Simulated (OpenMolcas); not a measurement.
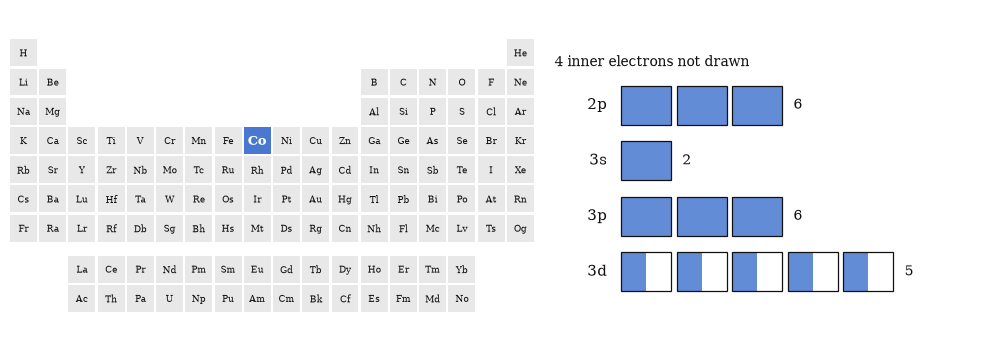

Left, the place of cobalt in the periodic table; right, the outer shells of the leading configuration of the lowest level: a box for each of the 2l + 1 orbitals, shaded by the share of the shell that is filled, with the electron count at the right.

**Multiconfigurational calculation for Co⁴⁺ (part 1 of 2)**

- system: Co⁴⁺, among 4 point charges of −3 e at 1.88 Å, tetrahedron (Td), whose field is part of the energies.
- method: state-averaged CASSCF, active space 5 electrons in the shell 3d, basis ANO-RCC-VTZP, DKH2 scalar Hamiltonian, spin-orbit coupling by RASSI with atomic mean-field integrals (OpenMolcas)

## Input file
```
&GATEWAY
Coord
1

Co 0.0 0.0 0.0
Basis=ANO-RCC-VTZP
Group=NoSym
NoMove
AngMom=0.0 0.0 0.0
AMFI
XField
4 Angstrom 0
1.085419 1.085419 1.085419 -3.000000
1.085419 -1.085419 -1.085419 -3.000000
-1.085419 1.085419 -1.085419 -3.000000
-1.085419 -1.085419 1.085419 -3.000000
&SEWARD
&RASSCF
FileOrb=start.orb
Symmetry=1
Spin=6
nActEl=5 0 0
Inactive=9
Ras2=5
CIRoot=1 1 1
SDav=1
CIMx=300
Iter=120 100
PrWF=0.3
OrbListing=Nothing
MaxOrb=0
>>> COPY $Project.JobIph JOB001
&RASSCF
FileOrb=start.orb
Symmetry=1
Spin=4
nActEl=5 0 0
Inactive=9
Ras2=5
CIRoot=24 24 1
SDav=24
CIMx=300
Iter=120 100
PrWF=0.3
OrbListing=Nothing
MaxOrb=0
>>> COPY $Project.JobIph JOB002
&RASSCF
FileOrb=start.orb
Symmetry=1
Spin=2
nActEl=5 0 0
Inactive=9
Ras2=5
CIRoot=75 75 1
SDav=75
CIMx=300
Iter=120 100
PrWF=0.3
OrbListing=Nothing
MaxOrb=0
>>> COPY $Project.JobIph JOB003
&RASSI
NrOfJobIphs=3 1 24 75
1
1 2 3 4 5 6 7 8 9 10 11 12 13 14 15 16 17 18 19 20 21 22 23 24
1 2 3 4 5 6 7 8 9 10 11 12 13 14 15 16 17 18 19 20 21 22 23 24 25 26 27
28 29 30 31 32 33 34 35 36 37 38 39 40 41 42 43 44 45 46 47 48 49 50 51
52 53 54 55 56 57 58 59 60 61 62 63 64 65 66 67 68 69 70 71 72 73 74 75
IphNames
JOB001
JOB002
JOB003
EJob
SpinOrbit
DIPRint=1.0
SOCoupling=1000.0
Subsets=2
Property=9
'ANGMOM' 1 'ANGMOM' 2 'ANGMOM' 3 'MLTPL  1' 1 'MLTPL  1' 2 'MLTPL  1' 3
'AMFI' 1 'AMFI' 2 'AMFI' 3
SOProperty=3
'ANGMOM' 1 'ANGMOM' 2 'ANGMOM' 3
```

The file start.orb holds starting orbitals from an earlier step. A driver script formed the levels outside the program, from RASSI's spin-orbit matrix and the active-space energies, averaged over the components of each term or state.

Run as:
```bash
OMP_NUM_THREADS=1 MOLCAS_MEM=1689 MOLCAS_PROJECT=a pymolcas a.inp > a.log  # once for each step of the input, in one work folder
```

## Log (extracts)
```
--- SEWARD ---
Basis set label: CO.ANO-RCC...6S5P3D2F1G.

      Electronic valence basis set:
      ------------------
      Associated Effective Charge  27.000000 au
      Associated Actual Charge     27.000000 au
      Nuclear Model: Point charge

      Shell  nPrim  nBasis  Cartesian Spherical Contaminant
         s      21       6        X
         p      15       5        X
         d      10       3                 X
         f       6       2                 X
         g       4       1                 X
                  Relativistic Douglas-Kroll-Hess integrals:
                    - DKH order of Hamiltonian: 2
                    - DKH order of Properties : 0
                  Atomic mean-field integrals
--- RASSCF ---
Wave function specifications:
      -----------------------------

      Number of closed shell electrons          18
      Number of electrons in active shells       5
      Max number of holes in RAS1 space          0
      Max nr of electrons in RAS3 space          0
      Number of inactive orbitals                9
      Number of active orbitals                  5
      Number of secondary orbitals              45
      Spin quantum number                      2.5
      State symmetry                             1
Orbital specifications:
      -----------------------

      Symmetry species                           1
                                                 a
      Frozen orbitals                            0
      Inactive orbitals                          9
      Active orbitals                            5
      RAS1 orbitals                              0
      RAS2 orbitals                              5
      RAS3 orbitals                              0
      Secondary orbitals                        45
      Deleted orbitals                           0
      Number of basis functions                 59
      Number of CSFs                             1
      Number of root(s) required                 1
      Iter CI   SX   CI       RASSCF       Energy    max ROT     max BLB   max BLB  Level Ln srch  Step   QN
          iter iter root      energy       change     param      element    value   shift minimum  type update
 Nr of preliminary CI iterations:   1
      Total energies have been shifted. Add                -1000.00 au
        1   1   11    1  -400.78788666    0.00E+00  -2.16E-01*   9  23 1 -7.19E-01*  0.00   0.00    SX    NO
        2   1   12    1  -401.51788472   -7.30E-01* -2.36E-02    8  22 1  3.39E-01*  0.44   0.00    SX    NO
        3   1   11    1  -401.55476895   -3.69E-02* -1.73E-02    9  23 1 -4.46E-02*  0.31   0.00    SX    NO
        4   1   11    1  -401.55775027   -2.98E-03* -5.00E-03    9  23 1  3.09E-02*  0.36   0.00    SX    NO
        5   1   10    1  -401.55816050   -4.10E-04*  1.56E-03    9  23 1 -9.11E-03*  0.34   0.74    QN   YES
        6   1    8    1  -401.55822410   -6.36E-05*  8.48E-05    8  13 1  2.68E-04*  0.34   1.01    QN   YES
        7   1    7    1  -401.55822429   -1.85E-07*  4.80E-05    9  10 1  1.05E-04*  0.34   1.40    QN   YES
        8   1    5    1  -401.55822431   -2.09E-08* -4.82E-06    9  23 1 -1.22E-05   0.34   1.05    QN   YES
        9   1    4    1  -401.55822431   -3.47E-10   1.03E-06    9  23 1 -4.15E-06   0.34   1.28    QN   YES
      Convergence after  9 iterations
       10   1    4    1  -401.55822431   -2.41E-11   1.03E-06    9  27 1 -1.04E-07   0.34   1.28    QN   YES
      Natural orbitals and occupation numbers for root  1
      sym 1:   1.000000   1.000000   1.000000   1.000000   1.000000
::    RASSCF root number  1 Total energy:  -1401.55822431
--- RASSCF ---
Wave function specifications:
      -----------------------------

      Number of closed shell electrons          18
      Number of electrons in active shells       5
      Max number of holes in RAS1 space          0
      Max nr of electrons in RAS3 space          0
      Number of inactive orbitals                9
      Number of active orbitals                  5
      Number of secondary orbitals              45
      Spin quantum number                      1.5
      State symmetry                             1
Orbital specifications:
      -----------------------

      Symmetry species                           1
                                                 a
      Frozen orbitals                            0
      Inactive orbitals                          9
      Active orbitals                            5
      RAS1 orbitals                              0
      RAS2 orbitals                              5
      RAS3 orbitals                              0
      Secondary orbitals                        45
      Deleted orbitals                           0
      Number of basis functions                 59
      Number of CSFs                            24
      Number of root(s) required                24
      Iter CI   SX   CI       RASSCF       Energy    max ROT     max BLB   max BLB  Level Ln srch  Step   QN
          iter iter root      energy       change     param      element    value   shift minimum  type update
 Nr of preliminary CI iterations:   1
      Total energies have been shifted. Add                -1000.00 au
        1   1   11    0  -401.31217040    0.00E+00   1.16E-02   12  29 1 -2.59E-02*  0.34   0.00    SX    NO
        2   1   10    0  -401.31358897   -1.42E-03* -1.90E-03    7  21 1 -1.90E-02*  0.32   0.00    SX    NO
        3   1    9    0  -401.31370826   -1.19E-04*  1.21E-03    7  21 1  3.63E-03*  0.32   0.00    SX    NO
        4   1    9    0  -401.31372313   -1.49E-05* -3.73E-04    7  21 1 -2.12E-03*  0.32   0.00    SX    NO
        5   1    8    0  -401.31372522   -2.09E-06* -1.17E-04    7  21 1  6.78E-04*  0.32   0.72    QN   YES
        6   1    5    0  -401.31372558   -3.60E-07*  3.07E-06    7  21 1 -1.69E-05   0.32   1.01    QN   YES
        7   1    4    0  -401.31372558   -4.47E-10  -1.11E-06    7  21 1 -3.99E-06   0.32   1.27    QN   YES
      Convergence after  7 iterations
        8   1    4    0  -401.31372558   -2.73E-11  -1.11E-06    7  11 1 -2.22E-07   0.32   1.27    QN   YES
      Natural orbitals and occupation numbers for root  1
      sym 1:   0.997863   0.626687   1.373503   0.996009   1.005939
      Natural orbitals and occupation numbers for root  2
      sym 1:   0.630709   0.993450   0.994190   1.011802   1.369849
      Natural orbitals and occupation numbers for root  3
      sym 1:   0.995228   1.371065   1.009943   0.629384   0.994380
::    RASSCF root number  1 Total energy:  -1401.36661526
::    RASSCF root number  2 Total energy:  -1401.36661526
::    RASSCF root number  3 Total energy:  -1401.36661526
::    RASSCF root number  4 Total energy:  -1401.36538043
::    RASSCF root number  5 Total energy:  -1401.36509385
::    RASSCF root number  6 Total energy:  -1401.36509385
::    RASSCF root number  7 Total energy:  -1401.36506492
::    RASSCF root number  8 Total energy:  -1401.36506492
::    RASSCF root number  9 Total energy:  -1401.36506492
::    RASSCF root number 10 Total energy:  -1401.33376136
::    RASSCF root number 11 Total energy:  -1401.33376136
::    RASSCF root number 12 Total energy:  -1401.33376136
::    RASSCF root number 13 Total energy:  -1401.31865930
::    RASSCF root number 14 Total energy:  -1401.31865930
::    RASSCF root number 15 Total energy:  -1401.31865930
::    RASSCF root number 16 Total energy:  -1401.31865718
::    RASSCF root number 17 Total energy:  -1401.31865718
::    RASSCF root number 18 Total energy:  -1401.23618991
::    RASSCF root number 19 Total energy:  -1401.23478385
::    RASSCF root number 20 Total energy:  -1401.23478385
::    RASSCF root number 21 Total energy:  -1401.23478385
::    RASSCF root number 22 Total energy:  -1401.23456247
::    RASSCF root number 23 Total energy:  -1401.23456247
::    RASSCF root number 24 Total energy:  -1401.23456247
--- RASSCF ---
Wave function specifications:
      -----------------------------

      Number of closed shell electrons          18
      Number of electrons in active shells       5
      Max number of holes in RAS1 space          0
      Max nr of electrons in RAS3 space          0
      Number of inactive orbitals                9
      Number of active orbitals                  5
      Number of secondary orbitals              45
      Spin quantum number                      0.5
      State symmetry                             1
Orbital specifications:
      -----------------------

      Symmetry species                           1
                                                 a
      Frozen orbitals                            0
      Inactive orbitals                          9
      Active orbitals                            5
      RAS1 orbitals                              0
      RAS2 orbitals                              5
      RAS3 orbitals                              0
      Secondary orbitals                        45
      Deleted orbitals                           0
      Number of basis functions                 59
      Number of CSFs                            75
      Number of root(s) required                75
      Iter CI   SX   CI       RASSCF       Energy    max ROT     max BLB   max BLB  Level Ln srch  Step   QN
          iter iter root      energy       change     param      element    value   shift minimum  type update
 Nr of preliminary CI iterations:   1
      Total energies have been shifted. Add                -1000.00 au
        1   1   11    0  -401.16796159    0.00E+00  -6.97E-03   14  31 1 -1.54E-02*  0.32   0.00    SX    NO
        2   1   10    0  -401.16847256   -5.11E-04* -1.21E-03    7  21 1 -1.10E-02*  0.30   0.00    SX    NO
        3   1    9    0  -401.16851753   -4.50E-05* -7.53E-04    7  21 1  2.22E-03*  0.31   0.00    SX    NO
        4   1    8    0  -401.16852341   -5.88E-06* -2.44E-04    7  21 1 -1.28E-03*  0.31   0.00    SX    NO
        5   1    7    0  -401.16852428   -8.67E-07* -7.62E-05    7  21 1  4.26E-04*  0.31   0.72    QN   YES
        6   1    5    0  -401.16852444   -1.57E-07* -1.65E-06    7  21 1 -9.87E-06   0.31   1.00    QN   YES
        7   1    3    0  -401.16852444   -1.28E-10   3.26E-07    7  21 1 -2.22E-06   0.31   1.26    QN   YES
      Convergence after  7 iterations
        8   1    3    0  -401.16852444   -5.46E-12   3.26E-07   11  21 1 -1.48E-07   0.31   1.26    QN   YES
      Natural orbitals and occupation numbers for root  1
      sym 1:   0.961659   0.802943   0.801764   1.241201   1.192433
      Natural orbitals and occupation numbers for root  2
      sym 1:   0.801912   0.963260   0.800281   1.193622   1.240924
      Natural orbitals and occupation numbers for root  3
      sym 1:   0.798831   0.800625   1.240622   1.194918   0.965004
::    RASSCF root number  1 Total energy:  -1401.28478041
::    RASSCF root number  2 Total energy:  -1401.28478041
::    RASSCF root number  3 Total energy:  -1401.28478041
::    RASSCF root number  4 Total energy:  -1401.28414186
::    RASSCF root number  5 Total energy:  -1401.28414186
::    RASSCF root number  6 Total energy:  -1401.28414186
::    RASSCF root number  7 Total energy:  -1401.28403549
::    RASSCF root number  8 Total energy:  -1401.28342095
::    RASSCF root number  9 Total energy:  -1401.28342095
::    RASSCF root number 10 Total energy:  -1401.28342095
::    RASSCF root number 11 Total energy:  -1401.28341427
::    RASSCF root number 12 Total energy:  -1401.28313649
::    RASSCF root number 13 Total energy:  -1401.28313649
::    RASSCF root number 14 Total energy:  -1401.25048059
::    RASSCF root number 15 Total energy:  -1401.25048059
::    RASSCF root number 16 Total energy:  -1401.25048059
::    RASSCF root number 17 Total energy:  -1401.24630259
::    RASSCF root number 18 Total energy:  -1401.24630259
::    RASSCF root number 19 Total energy:  -1401.24046590
::    RASSCF root number 20 Total energy:  -1401.24046590
::    RASSCF root number 21 Total energy:  -1401.24046590
::    RASSCF root number 22 Total energy:  -1401.23936694
::    RASSCF root number 23 Total energy:  -1401.23699102
::    RASSCF root number 24 Total energy:  -1401.23699102
::    RASSCF root number 25 Total energy:  -1401.23699102
::    RASSCF root number 26 Total energy:  -1401.22080864
::    RASSCF root number 27 Total energy:  -1401.22080864
::    RASSCF root number 28 Total energy:  -1401.22080864
::    RASSCF root number 29 Total energy:  -1401.22010909
::    RASSCF root number 30 Total energy:  -1401.22010909
```

(Continued in part 2.) Outcome of the run: converged.

The OpenMolcas run behind this took 34 s on one thread of Arm Neoverse V1. The host was shared, so the time is rough.
